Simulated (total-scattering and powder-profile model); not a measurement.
# A simulated diffractometer scan of MgZn₂

MgZn₂, hexagonal, space group P6₃/mmc (No. 194); a = 2.987 Å and c = 13.526 Å (computed by DFT). The scan is simulated, not measured: kinematic lines for neutrons of 1.909 Å (nuclear scattering alone), an instrument's peak width, crystallites of 25 nm and a microstrain of 0.05 %, a background and counting noise; each point is the mean of two steps.

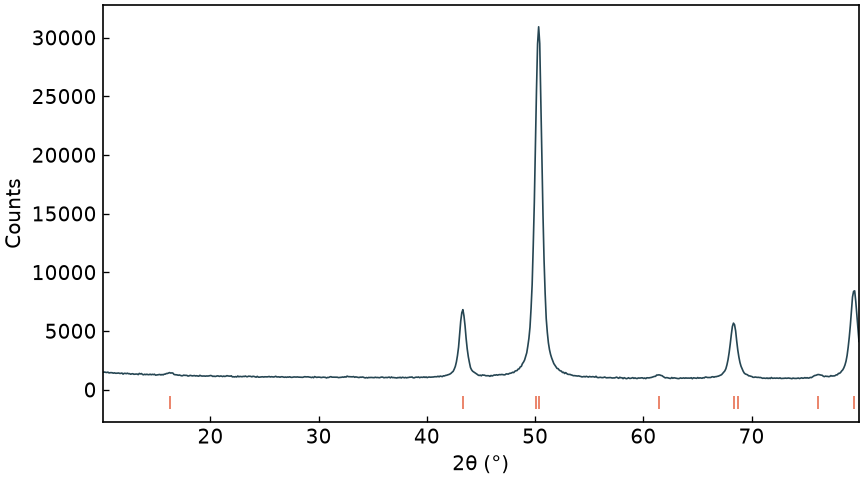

The ticks mark the lines that reach 0.4 % of the strongest. Of the five that reach 3 % of the strongest, four form maxima of their own and one merges with a neighbour. The highest peak, at 50.33°, is made mainly by two lines that merge: (103) and (006).

Measured cost of this study's runs, whether or not they are used above (pymatgen, X-ray powder pattern, MgZn2): 2 runs, 1.3 s each, on 1 thread of Arm Neoverse V2, shared host.
